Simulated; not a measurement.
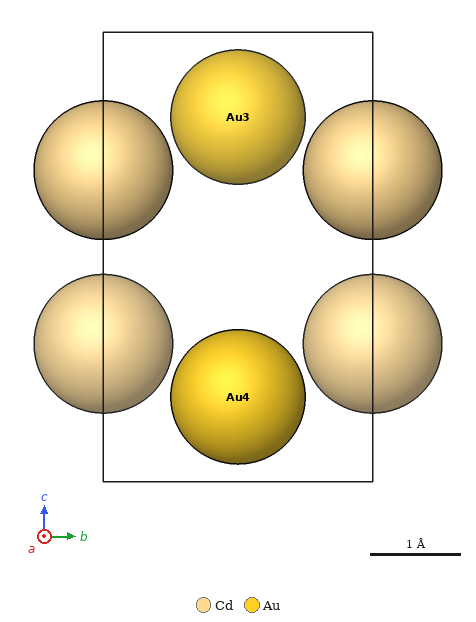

*The structure as given in the input (spheres-only view of the cell of the calculation, along the a axis; atoms are numbered from 1 in the order of the input). An atom can appear more than once, as a periodic image.*

Geometry relaxation, with input and output: CdAu (part 1 of 2)

- system: CdAu (Pmma, 4 atoms in the cell)
- method: DFT PBEsol, scalar-relativistic, plane waves, PAW, no spin polarisation

The structure derives from an entry of the Crystallography Open Database. It belongs to a series of runs on one base structure; here: biaxial strain in the a-b plane, c and atoms relaxed: -1.5 %. Figures and captions count atoms from 1; the log counts them from 0 in places.

## What the program printed
```
Engine: dft, aarch64-unknown-linux-gnu
Pseudopotentials: kind: paw
Pseudopotential: Cd, paw, valence charge 20, recommended cutoff 420 eV (normal), Cd.paw
Pseudopotential: Au, paw, valence charge 19, recommended cutoff 420 eV (normal), Au.paw
Functional definition: PBEsol
  exchange = pbesol_x
  correlation = pbesol_c
Crystal: 4 atoms, lattice volume = 71.157 Å³
Basis set: ecut = 420 eV, 1377 PW (Γ), exchange–correlation on 64×48×72 points (8 copies of the dense FFT grid, shifted against one another)
Bands: 47, of which v1, the nominal top of the filled ones, is band 39 counted from 1 (38 counted from 0)
Symmetry: 8 space group operations
Space group: Pmma (ITA 51), of the structure as read, at distance tolerance 4.1e-5 Å
k-points: 420 of 2160
Non-local potential: Cd, projectors of the file, l = 0: 3, l = 1: 2, l = 2: 2, l = 3: 1
Non-local potential: Au, projectors of the file, l = 0: 3, l = 1: 2, l = 2: 2, l = 3: 1
PAW form: soft (Blöchl's): semilocal exchange-correlation on the pseudo side does not see the compensation charge
PAW frozen core: Cd, regenerated for the run's functional, and the local potential with it (the file was generated under x = pbe(κ = 0.804, μ = 0.2195149727645171), c = pbe(β = 0.06672455060314922))
PAW frozen core: Au, regenerated for the run's functional, and the local potential with it (the file was generated under x = pbe(κ = 0.804, μ = 0.2195149727645171), c = pbe(β = 0.06672455060314922))
PAW one-centre angular grid: Cd, 590 points (default); XC on 64 Gauss nodes
PAW one-centre angular grid: Au, 590 points (default); XC on 64 Gauss nodes
Initial density: superposition of atomic densities (neutral atoms: chi_scale 0, normalization atom), corrected by the library's trained network
Initial wavefunctions: pseudopotential atomic-orbital guess
Functional: x = pbesol(κ = 0.804, μ = 0.12345679012345678), c = pbesol(β = 0.046)
SCF iter   1: F=—  HF=-42383.074795 eV  |F-HF|=—  |Δ(HF+E_count)|=         —  Δρ=5.66e-3  dr2=1.83e-2  ethr=1.77e-3  ⟨swp⟩=6.1  Hψ=66237  notcnv=0  defer=316
preconditioner: auto → Kerker (q_TF=auto, 2.770 Å⁻¹)  [metal: Δε(μ)=0.011 eV  Ē_g=12.423 eV  σ=0.100 eV  W_gap=0.06  n_scr=22 (ndim 8)  ℏωp=29.9 eV  f_vac=0.000  D(μ)=1.12/eV (n_scr^D=4)]
SCF iter   2: F=—  HF=-42383.071474 eV  |F-HF|=—  |Δ(HF+E_count)|=   3.32e-3  Δρ=2.18e-3  dr2=2.50e-3  ethr=2.35e-5  ⟨swp⟩=2.3  Hψ=31844  notcnv=0  defer=371
SCF iter   3: F=—  HF=-42383.070842 eV  |F-HF|=—  |Δ(HF+E_count)|=   6.31e-4  Δρ=6.10e-4  dr2=1.30e-4  ethr=3.21e-6  ⟨swp⟩=2.0  Hψ=27417  notcnv=0  defer=371
SCF iter   4: F=—  HF=-42383.070848 eV  |F-HF|=—  |Δ(HF+E_count)|=   5.43e-6  Δρ=1.01e-4  dr2=5.96e-6  ethr=1.67e-7  ⟨swp⟩=2.3  Hψ=33811  notcnv=0  defer=371
SCF iter   5: F=—  HF=-42383.070841 eV  |F-HF|=—  |Δ(HF+E_count)|=   6.45e-6  Δρ=3.23e-5  dr2=7.27e-7  ethr=7.64e-9  ⟨swp⟩=2.1  Hψ=26174  notcnv=0  defer=371
SCF iter   6: F=-42383.070841 eV  HF=-42383.070841 eV  |F-HF|=5.47e-8  |Δ(HF+E_count)|=   1.45e-7  Δρ=9.41e-6  dr2=7.51e-8  ethr=1.28e-10  ⟨swp⟩=8.8  Hψ=81422  notcnv=0
SCF 1 converged in 6 iterations: F = -42383.070841 eV  dr2 = 7.51e-8
  greatest PAW one-centre occupation: 1.001 electrons in one spin orbital (limit 2), on the Au atom at site 3 (counted from 0), in its partial waves of l = 0
relax step   1: F+E_penalty+E_count = -42383.07084116 eV  Δ(F+E_penalty+E_count) = +0.000e0 eV  max|allowed force component| = 5.948e-2 eV/Å  Δτ_max = 0.0000 Å  P = +2.835 GPa  Ω = 71.157 Å³  fix = [a, b, gamma]  reactions: a +3.640, b +2.896 GPa  (6 SCF iters, dr2 threshold 1.00e-7 eV, accepted)
Crystal: 4 atoms, lattice volume = 72.622 Å³
Basis set: ecut = 420 eV, 1417 PW (Γ), exchange–correlation on 64×48×72 points (8 copies of the dense FFT grid, shifted against one another)
Initial density: handed on by an earlier stage of this run
Initial wavefunctions: those handed on with the density
iter 1 solved again at ethr=6.60e-5 eV; its pass at ethr=3.10e-3 eV (dr2=5.14e-2 eV) is discarded
SCF iter   1: F=—  HF=-42383.093494 eV  |F-HF|=—  |Δ(HF+E_count)|=         —  Δρ=6.36e-3  dr2=5.18e-2  ethr=6.60e-5  ⟨swp⟩=1.7  Hψ=88105  notcnv=0
preconditioner: auto → Kerker (q_TF=auto, 2.761 Å⁻¹)  [metal: Δε(μ)=0.006 eV  Ē_g=12.297 eV  σ=0.100 eV  W_gap=0.03  n_scr=22 (ndim 8)  ℏωp=29.6 eV  f_vac=0.000  D(μ)=0.96/eV (n_scr^D=4)]
SCF iter   2: F=—  HF=-42383.083515 eV  |F-HF|=—  |Δ(HF+E_count)|=   9.98e-3  Δρ=3.59e-3  dr2=1.91e-2  ethr=6.60e-5  ⟨swp⟩=1.0  Hψ=19740  notcnv=0
SCF iter   3: F=—  HF=-42383.078658 eV  |F-HF|=—  |Δ(HF+E_count)|=   4.86e-3  Δρ=5.78e-4  dr2=2.64e-4  ethr=2.45e-5  ⟨swp⟩=2.1  Hψ=27035  notcnv=0
SCF iter   4: F=—  HF=-42383.078632 eV  |F-HF|=—  |Δ(HF+E_count)|=   2.58e-5  Δρ=2.03e-4  dr2=6.35e-5  ethr=3.38e-7  ⟨swp⟩=2.2  Hψ=27155  notcnv=0
SCF iter   5: F=—  HF=-42383.078618 eV  |F-HF|=—  |Δ(HF+E_count)|=   1.42e-5  Δρ=7.96e-5  dr2=1.06e-5  ethr=8.14e-8  ⟨swp⟩=2.6  Hψ=28869  notcnv=0
SCF iter   6: F=—  HF=-42383.078616 eV  |F-HF|=—  |Δ(HF+E_count)|=   2.04e-6  Δρ=3.13e-5  dr2=7.29e-7  ethr=1.36e-8  ⟨swp⟩=2.1  Hψ=29350  notcnv=0
SCF iter   7: F=-42383.078615 eV  HF=-42383.078615 eV  |F-HF|=3.33e-8  |Δ(HF+E_count)|=   1.76e-7  Δρ=1.02e-5  dr2=6.92e-8  ethr=5.13e-10  ⟨swp⟩=5.9  Hψ=76294  notcnv=0
SCF 2 converged in 7 iterations: F = -42383.078615 eV  dr2 = 6.92e-8
relax step   2: F+E_penalty+E_count = -42383.07861530 eV  Δ(F+E_penalty+E_count) = -7.774e-3 eV  max|allowed force component| = 3.737e-2 eV/Å  Δτ_max = 0.0308 Å  P = +0.234 GPa  Ω = 72.622 Å³  energy of the carried Pulay correction = -4.638e-4 eV  fix = [a, b, gamma]  reactions: a +1.278, b +0.373 GPa  (7 SCF iters, dr2 threshold 4.00e-7 eV, accepted)
Crystal: 4 atoms, lattice volume = 72.221 Å³
Basis set: ecut = 420 eV, 1409 PW (Γ), exchange–correlation on 64×48×72 points (8 copies of the dense FFT grid, shifted against one another)
iter 1 solved again at ethr=4.46e-6 eV; its pass at ethr=3.10e-3 eV (dr2=3.48e-3 eV) is discarded
SCF iter   1: F=—  HF=-42383.081247 eV  |F-HF|=—  |Δ(HF+E_count)|=         —  Δρ=1.52e-3  dr2=3.57e-3  ethr=4.46e-6  ⟨swp⟩=2.6  Hψ=84328  notcnv=0
preconditioner: auto → Kerker (q_TF=auto, 2.764 Å⁻¹)  [metal: Δε(μ)=0.018 eV  Ē_g=12.331 eV  σ=0.100 eV  W_gap=0.10  n_scr=22 (ndim 8)  ℏωp=29.6 eV  f_vac=0.000  D(μ)=1.00/eV (n_scr^D=4)]
SCF iter   2: F=—  HF=-42383.080642 eV  |F-HF|=—  |Δ(HF+E_count)|=   6.05e-4  Δρ=8.16e-4  dr2=1.20e-3  ethr=4.46e-6  ⟨swp⟩=1.0  Hψ=19756  notcnv=0
SCF iter   3: F=—  HF=-42383.080345 eV  |F-HF|=—  |Δ(HF+E_count)|=   2.97e-4  Δρ=1.49e-4  dr2=6.26e-5  ethr=1.53e-6  ⟨swp⟩=2.0  Hψ=24480  notcnv=0
SCF iter   4: F=—  HF=-42383.080312 eV  |F-HF|=—  |Δ(HF+E_count)|=   3.29e-5  Δρ=7.73e-5  dr2=7.33e-6  ethr=8.02e-8  ⟨swp⟩=2.0  Hψ=24280  notcnv=0
SCF iter   5: F=—  HF=-42383.080310 eV  |F-HF|=—  |Δ(HF+E_count)|=   2.11e-6  Δρ=2.60e-5  dr2=8.43e-7  ethr=9.40e-9  ⟨swp⟩=2.8  Hψ=33983  notcnv=0
SCF iter   6: F=-42383.080310 eV  HF=-42383.080310 eV  |F-HF|=4.42e-8  |Δ(HF+E_count)|=   1.78e-7  Δρ=1.01e-5  dr2=5.81e-8  ethr=5.13e-10  ⟨swp⟩=5.6  Hψ=75284  notcnv=0
SCF 3 converged in 6 iterations: F = -42383.080310 eV  dr2 = 5.81e-8
relax step   3: F+E_penalty+E_count = -42383.08030968 eV  Δ(F+E_penalty+E_count) = -1.694e-3 eV  max|allowed force component| = 2.430e-3 eV/Å  Δτ_max = 0.0082 Å  P = +0.847 GPa  Ω = 72.221 Å³  energy of the carried Pulay correction = -3.380e-4 eV  fix = [a, b, gamma]  reactions: a +1.703, b +0.891 GPa  (6 SCF iters, dr2 threshold 4.00e-7 eV, accepted)
Crystal: 4 atoms, lattice volume = 72.196 Å³
iter 1 solved again at ethr=2.98e-8 eV; its pass at ethr=3.10e-3 eV (dr2=2.33e-5 eV) is discarded
SCF iter   1: F=—  HF=-42383.080357 eV  |F-HF|=—  |Δ(HF+E_count)|=         —  Δρ=1.25e-4  dr2=2.54e-5  ethr=2.98e-8  ⟨swp⟩=2.8  Hψ=75546  notcnv=0
preconditioner: auto → Kerker (q_TF=auto, 2.764 Å⁻¹)  [metal: Δε(μ)=0.005 eV  Ē_g=12.337 eV  σ=0.100 eV  W_gap=0.03  n_scr=22 (ndim 8)  ℏωp=29.6 eV  f_vac=0.000  D(μ)=1.01/eV (n_scr^D=4)]
SCF iter   2: F=—  HF=-42383.080338 eV  |F-HF|=—  |Δ(HF+E_count)|=   1.90e-5  Δρ=6.53e-5  dr2=8.86e-6  ethr=2.98e-8  ⟨swp⟩=1.0  Hψ=19741  notcnv=0
SCF iter   3: F=—  HF=-42383.080332 eV  |F-HF|=—  |Δ(HF+E_count)|=   5.99e-6  Δρ=1.32e-5  dr2=5.46e-7  ethr=1.14e-8  ⟨swp⟩=2.0  Hψ=28690  notcnv=0
SCF iter   4: F=—  HF=-42383.080323 eV  |F-HF|=—  |Δ(HF+E_count)|=   8.47e-6  Δρ=6.86e-6  dr2=5.09e-8  ethr=7.00e-10  ⟨swp⟩=2.0  Hψ=24063  notcnv=0
SCF iter   5: F=-42383.080323 eV  HF=-42383.080323 eV  |F-HF|=2.88e-9  |Δ(HF+E_count)|=   1.56e-8  Δρ=1.88e-6  dr2=4.64e-9  ethr=9.48e-12  ⟨swp⟩=4.7  Hψ=66970  notcnv=0
SCF 4 converged in 5 iterations: F = -42383.080323 eV  dr2 = 4.64e-9
relax step   4: F+E_penalty+E_count = -42383.08032328 eV  Δ(F+E_penalty+E_count) = -1.360e-5 eV  max|allowed force component| = 8.405e-4 eV/Å  Δτ_max = 0.0008 Å  P = +0.884 GPa  Ω = 72.196 Å³  energy of the carried Pulay correction = -3.299e-4 eV  fix = [a, b, gamma]  reactions: a +1.729, b +0.920 GPa  (5 SCF iters, dr2 threshold 7.39e-9 eV, accepted)
Initial wavefunctions: pseudopotential atomic-orbital guess (no wavefunctions were taken with the density)
iter 1 solved again at ethr=3.33e-9 eV; its pass at ethr=3.10e-3 eV (dr2=2.60e-6 eV) is discarded
SCF iter   1: F=—  HF=-42383.080644 eV  |F-HF|=—  |Δ(HF+E_count)|=         —  Δρ=1.73e-4  dr2=6.20e-7  ethr=3.33e-9  ⟨swp⟩=4.7  Hψ=130789  notcnv=0
SCF iter   2: F=—  HF=-42383.080635 eV  |F-HF|=—  |Δ(HF+E_count)|=   8.32e-6  Δρ=8.78e-5  dr2=1.60e-7  ethr=7.94e-10  ⟨swp⟩=1.0  Hψ=19740  notcnv=0
SCF iter   3: F=—  HF=-42383.080639 eV  |F-HF|=—  |Δ(HF+E_count)|=   3.35e-6  Δρ=5.65e-6  dr2=2.06e-9  ethr=2.05e-10  ⟨swp⟩=1.0  Hψ=19740  notcnv=0
SCF iter   4: F=—  HF=-42383.080639 eV  |F-HF|=—  |Δ(HF+E_count)|=   1.16e-8  Δρ=7.38e-7  dr2=3.90e-10  ethr=2.64e-12  ⟨swp⟩=2.3  Hψ=35346  notcnv=0
SCF iter   5: F=—  HF=-42383.080639 eV  |F-HF|=—  |Δ(HF+E_count)|=  2.91e-11  Δρ=1.73e-7  dr2=4.61e-11  ethr=1.00e-12  ⟨swp⟩=1.2  Hψ=19828  notcnv=0
SCF iter   6: F=—  HF=-42383.080639 eV  |F-HF|=—  |Δ(HF+E_count)|=  2.18e-11  Δρ=7.76e-8  dr2=6.84e-12  ethr=1.00e-12  ⟨swp⟩=1.0  Hψ=19740  notcnv=0
SCF iter   7: F=-42383.080639 eV  HF=-42383.080639 eV  |F-HF|=1.46e-11  |Δ(HF+E_count)|=  7.28e-12  Δρ=1.24e-8  dr2=6.61e-14  ethr=1.00e-12  ⟨swp⟩=5.2  Hψ=67439  notcnv=0
SCF 5 converged in 7 iterations: F = -42383.080639 eV  dr2 = 6.61e-14
relax step   5: F+E_penalty+E_count = -42383.08063865 eV  Δ(F+E_penalty+E_count) = -3.154e-4 eV  max|allowed force component| = 8.547e-4 eV/Å  Δτ_max = 0.0000 Å  P = +0.880 GPa  Ω = 72.196 Å³  fix = [a, b, gamma]  reactions: a +1.728, b +0.916 GPa  stress off target by 3.61e-3 GPa on what of the cell is left free  SCF on the basis re-selected at this cell (its energy is not comparable with the rows above)  (7 SCF iters)
```

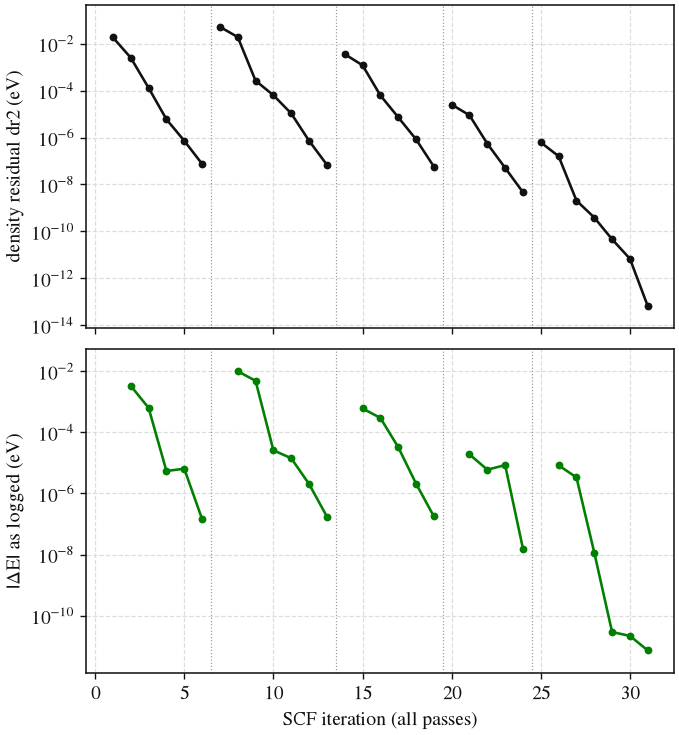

*Convergence of the self-consistent field: density residual dr2 and size of the energy change against the SCF iteration. The dotted lines part the SCF passes of the relaxation: geometry steps, rejected trials and re-solves on a re-selected basis.*

The 5 passes take 5 to 7 iterations each, 31 in all.

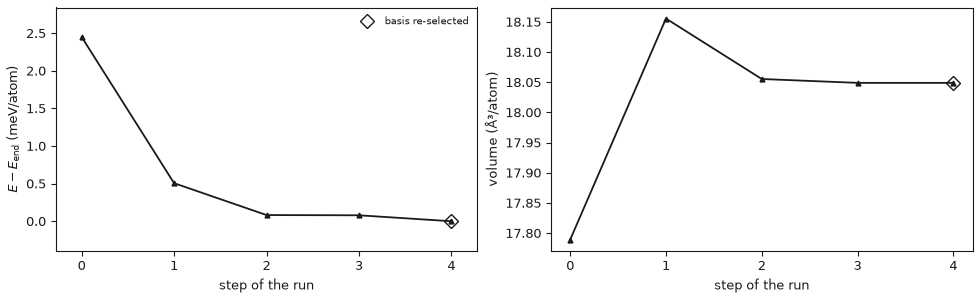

*Progress of the relaxation, step by step (the first geometry is step 0 here and step 1 in the log).*

The PBEsol cell relaxation behind this (4 atoms in its input) took 6.5 min on one thread of Arm Neoverse V1, with a peak memory of 1.1 GiB. The command was `dft run input.yaml --threads 1 --pin off --max-ram 2560MiB --backend cpu --events-out ev --progress --plain --runs-dir out`. The host was shared, and the program was a development build.
